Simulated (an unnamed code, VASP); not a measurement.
# PIr2 in two plane-wave programs

Aim: how closely do two programs agree when they are given the same cell, functional and k mesh? The cell comes out of the VASP series on this material, whose earlier steps may have relaxed, scaled or displaced it; both programs get it as it stands.

Main program and level: unnamed code; plane waves, with VASP 6.6.1 beside it; relaxation of cell and atoms at PBEsol, spin-orbit coupling.

### 1. The starting structure

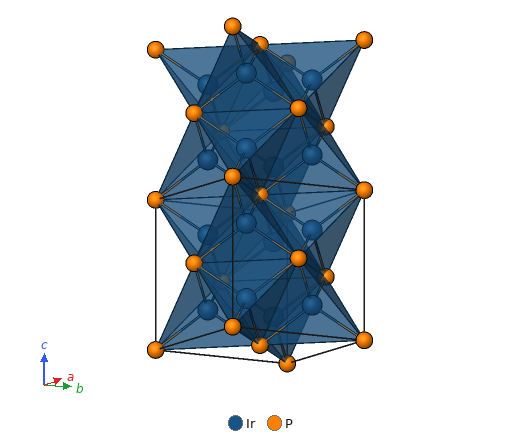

The starting structure, seen from a free direction (iridium blue, phosphorus orange). 1×1×2 cells are drawn. This picture shows the conventional cell, with its axes. Some periodic images of atoms are drawn too.

Structure file:

```cif
data_structure
_symmetry_space_group_name_H-M 'Fm-3m'
_symmetry_Int_Tables_number 225
_cell_length_a 5.5419
_cell_length_b 5.5419
_cell_length_c 5.5419
_cell_angle_alpha 90.000
_cell_angle_beta 90.000
_cell_angle_gamma 90.000
_cell_volume 170.21
loop_
_atom_site_label
_atom_site_type_symbol
_atom_site_symmetry_multiplicity
_atom_site_Wyckoff_symbol
_atom_site_fract_x
_atom_site_fract_y
_atom_site_fract_z
_atom_site_occupancy
Ir1 Ir 8 c 0.25000 0.25000 0.75000 1
P1 P 4 a 0.00000 0.00000 0.00000 1
```

### 2. VASP: relaxation of cell and atoms, PBEsol, spin-orbit coupling

The relaxed volume is the usual yardstick between codes: its relative difference is about their pressure difference at one cell divided by the bulk modulus.

Lines of VASP's logs that name or quote its potential files are left out.

Input file INCAR:

```
SYSTEM = PIr2
PREC = Accurate
ENCUT = 450
EDIFF = 1E-06
NELM = 100
ISMEAR = 1
SIGMA = 0.15
LREAL = .FALSE.
ALGO = Normal
GGA = PS
LNONCOLLINEAR = .TRUE.
MAGMOM = 0 0 0 0 0 0 0 0 0
NBANDS = 34
GGA_COMPAT = .FALSE.
LASPH = .TRUE.
LSORBIT = .TRUE.
LMAXMIX = 4
LORBIT = 11
LWAVE = .FALSE.
LCHARG = .FALSE.
KPAR = 4
IBRION = 2
NSW = 50
ISIF = 3
EDIFFG = -0.006
```

Input file POSCAR:

```
PIr2
1.0
    0.0000000000      2.7709687092      2.7709687092
    2.7709687092      0.0000000000      2.7709687092
    2.7709687092      2.7709687092      0.0000000000
Ir P
2 1
Direct
    0.7500000000      0.7500000000      0.7500000000
    0.2500000000      0.2500000000      0.2500000000
    0.0000000000      0.0000000000      0.0000000000
```

Input file KPOINTS:

```
Automatic mesh
0
Gamma
10 10 10
0 0 0
```

The projector-augmented-wave data sets are Ir and P (PBE family, release 64).

Started as:

```sh
mpirun -np 4 vasp_ncl
```

Numbers of over 12 decimals in the logs are rounded to 6 here.

The program printed:

```text
[banner, memory and clock lines left out]
running    4 mpi-ranks, on    1 nodes
 distrk:  each k-point on    1 cores,    4 groups
 distr:  one band on    1 cores,    1 groups

 POSCAR found type information on POSCAR IrP
 POSCAR found :  2 types and       3 ions
|                                                                             |
|               ----> ADVICE to this user running VASP <----                  |
|                                                                             |
|     You enforced a specific xc type in the INCAR file but a different       |
|     [... a line on the potential file left out ...]
|     I HOPE YOU KNOW WHAT YOU ARE DOING!                                     |
|                                                                             |

 LDA part: xc-table for (Slater+PW92), standard interpolation
 POSCAR, INCAR and KPOINTS ok, starting setup
 FFT: planning ... GRIDC
 FFT: planning ... GRID_SOFT
 FFT: planning ... GRID
 WAVECAR not read
 entering main loop
       N       E                     dE             d eps       ncg     rms          rms(c)
DAV:   1     0.199720165193E+03    0.19972E+03   -0.91331E+03  3196   0.116E+03
DAV:   2    -0.159273182217E+02   -0.21565E+03   -0.19985E+03  3200   0.368E+02
DAV:   3    -0.280779042882E+02   -0.12151E+02   -0.11490E+02  3992   0.920E+01
DAV:   4    -0.285238881426E+02   -0.44598E+00   -0.44239E+00  4008   0.173E+01
DAV:   5    -0.285409639522E+02   -0.17076E-01   -0.17046E-01  4156   0.316E+00    0.277E+01
DAV:   6    -0.275128922911E+02    0.10281E+01   -0.27633E+00  4572   0.196E+01    0.123E+01
DAV:   7    -0.274168965886E+02    0.95996E-01   -0.12332E-01  3904   0.317E+00    0.715E+00
DAV:   8    -0.273915128790E+02    0.25384E-01   -0.15892E-02  3752   0.766E-01    0.271E+00
DAV:   9    -0.273857102344E+02    0.58026E-02   -0.40241E-03  4014   0.467E-01    0.470E-01
DAV:  10    -0.273856286148E+02    0.81620E-04   -0.96024E-04  3546   0.205E-01    0.153E-01
DAV:  11    -0.273855748052E+02    0.53810E-04   -0.14665E-04  3958   0.165E-01    0.318E-02
DAV:  12    -0.273855714333E+02    0.33719E-05   -0.25296E-05  3840   0.373E-02    0.146E-02
DAV:  13    -0.273855714058E+02    0.27479E-07   -0.64093E-07  2944   0.726E-03
   1 F= -.27385571E+02 E0= -.27386186E+02  d E =-.273856E+02  mag=    -0.0000     0.0000    -0.0000
 curvature:   0.00 expect dE= 0.000E+00 dE for cont linesearch  0.000E+00
 trial: gam= 0.00000 g(F)=  0.636E-51 g(S)=  0.205E-06 ort = 0.000E+00 (trialstep = 0.100E+01)
 search vector abs. value=  0.205E-06
 reached required accuracy - stopping structural energy minimisation
```

Parts of OUTCAR (step 2):

```text
ion  position               nearest neighbor table
   1  0.750  0.750  0.750-   3 2.40   3 2.40   3 2.40   3 2.40   2 2.77   2 2.77   2 2.77   2 2.77
                             2 2.77   2 2.77
   2  0.250  0.250  0.250-   3 2.40   3 2.40   3 2.40   3 2.40   1 2.77   1 2.77   1 2.77   1 2.77
                             1 2.77   1 2.77
   3  0.000  0.000  0.000-   1 2.40   1 2.40   1 2.40   1 2.40   2 2.40   2 2.40   2 2.40   2 2.40

  LATTYP: Found a face centered cubic cell.
 ALAT       =     5.5419374184

 Subroutine GETGRP returns: Found 48 space group operations
 (whereof 48 operations were pure point group operations)

The static configuration has the point symmetry O_h .

 Found     47 irreducible k-points:

   k-points           NKPTS =     47   k-points in BZ     NKDIM =     47   number of bands    NBANDS=     34

   dimension x,y,z NGX =    28 NGY =   28 NGZ =   28
   dimension x,y,z NGXF=    56 NGYF=   56 NGZF=   56

   ENCUT  =  450.0 eV  33.07 Ry    5.75 a.u.   6.78  6.78  6.78*2*pi/ulx,y,z

   NELECT =      23.0000    total number of electrons

 k-points in reciprocal lattice and weights: Automatic mesh
   0.00000000  0.00000000  0.00000000       0.001
   0.10000000  0.00000000  0.00000000       0.008
   0.20000000  0.00000000  0.00000000       0.008
   0.30000000  0.00000000  0.00000000       0.008
   0.40000000  0.00000000  0.00000000       0.008
   0.50000000  0.00000000  0.00000000       0.004
   0.10000000  0.10000000  0.00000000       0.006
   0.20000000  0.10000000  0.00000000       0.024
   0.30000000  0.10000000  0.00000000       0.024
[...]
-0.30000000  0.40000000  0.20000000       0.024
  -0.30000000  0.50000000  0.20000000       0.012

 average (electrostatic) potential at core
       1 -48.4397       2 -48.4397       3 -80.1532

 E-fermi :   9.7628

 k-point     1 :       0.0000    0.0000    0.0000
  band No.  band energies     occupation
    ...
     14       9.0014      1.00000
     15       9.0014      1.00000
     16       9.0014      1.00000
     17       9.6903      0.86106
     18       9.6903      0.86106
     19      10.1938     -0.00019
     20      10.1938     -0.00019
     21      11.2990     -0.00000
     22      11.2990     -0.00000
     23      11.2990     -0.00000
    ...

 k-point     2 :       0.1000    0.0000    0.0000
  band No.  band energies     occupation
    ...
     14       8.7679      1.00000
     15       8.8628      1.00000
     16       8.8628      1.00000
     17       9.3733      1.00074
     18       9.3733      1.00074
     19      10.4758     -0.00000
     20      10.4758     -0.00000
     21      10.7540     -0.00000
     22      10.7540     -0.00000
     23      10.8824     -0.00000
    ...

 k-point     3 :       0.2000    0.0000    0.0000
  band No.  band energies     occupation
    ...
     16       8.4625      1.00000
     17       8.5621      1.00000
     18       8.5621      1.00000
     19       9.7626      0.50123
     20       9.7626      0.50123
     21       9.9521     -0.03526
     22       9.9521     -0.03526
     23      11.2171     -0.00000
     24      11.2171     -0.00000
     25      11.4863     -0.00000
    ...

  Total       -0.0020626     -0.0020626     -0.0020626      0.0000000      0.0000000      0.0000000
  in kB       -0.0776625     -0.0776625     -0.0776625      0.0000000      0.0000000      0.0000000
  external PRESSURE =      -0.0776625 kB  Pullay stress =       0.0000000 kB

  energy-cutoff  :      450.00
  volume of cell :       42.55
      direct lattice vectors                 reciprocal lattice vectors
     0.000000000  2.770968709  2.770968709    -0.180442312  0.180442312  0.180442312
     2.770968709  0.000000000  2.770968709     0.180442312 -0.180442312  0.180442312
     2.770968709  2.770968709  0.000000000     0.180442312  0.180442312 -0.180442312

 POSITION                                       TOTAL-FORCE (eV/Angst)
 -----------------------------------------------------------------------------------
      4.15645      4.15645      4.15645         0.000000      0.000000      0.000000
      1.38548      1.38548      1.38548        -0.000000     -0.000000     -0.000000
      0.00000      0.00000      0.00000        -0.000000     -0.000000     -0.000000
 -----------------------------------------------------------------------------------
    total drift:                                0.000000      0.000000     -0.000000

  FREE ENERGIE OF THE ION-ELECTRON SYSTEM (eV)
  ---------------------------------------------------
  free  energy   TOTEN  =       -27.3855714058 eV

  energy  without entropy=      -27.3874145013  energy(sigma->0) =      -27.38618577

 reached required accuracy - stopping structural energy minimisation

 Spin-Orbit-Coupling matrix elements
 Ion:    1  E_soc:     -0.6837935
 Ion:    2  E_soc:     -0.6837935
 Ion:    3  E_soc:     -0.0021079

 total charge
# of ion       s       p       d       tot
------------------------------------------
    1        0.631   0.714   7.253   8.599
    2        0.631   0.714   7.253   8.599
    3        0.946   1.393   0.000   2.339
--------------------------------------------------
tot          2.209   2.821  14.507  19.537

 magnetization (x)
# of ion       s       p       d       tot
------------------------------------------
    1        0.000   0.000   0.000   0.000
    2       -0.000  -0.000   0.000   0.000
    3       -0.000  -0.000   0.000  -0.000
--------------------------------------------------
tot         -0.000   0.000   0.000   0.000

 magnetization (y)
# of ion       s       p       d       tot
------------------------------------------
    1        0.000   0.000   0.000   0.000
    2        0.000   0.000   0.000   0.000
    3       -0.000  -0.000   0.000  -0.000
--------------------------------------------------
tot          0.000   0.000   0.000   0.000

 magnetization (z)
# of ion       s       p       d       tot
------------------------------------------
    1       -0.000   0.000   0.000   0.000
    2       -0.000   0.000   0.000   0.000
    3       -0.000  -0.000   0.000  -0.000
--------------------------------------------------
tot         -0.000   0.000   0.000   0.000

[... 3 further parts left out ...]
```

CONTCAR:

```
PIr2
   1.00000000000000
     0.0000000000000000    2.7709687091999999    2.7709687091999999
     2.7709687091999999    0.0000000000000000    2.7709687091999999
     2.7709687091999999    2.7709687091999999    0.0000000000000000
  Ir              P
     2     1
Direct
     0.7500000000000000    0.7500000000000000    0.7500000000000000
     0.2500000000000000    0.2500000000000000    0.2500000000000000
     0.0000000000000000    0.0000000000000000    0.0000000000000000
```

(Part 1 of 2 ends here.)

[Lines on the potential files, build, host, timing and source positions are cut from VASP's logs without a mark.]

[Logs are printed without paths, hosts, clocks, repeated set-up lines and the standing remarks that a program may print on its own settings, such as how far it seeks lower states.]

[Hosts, paths, dates, database ids (printed as entryN), source tags and the programs' standing remarks are cut or masked in the printed files.]
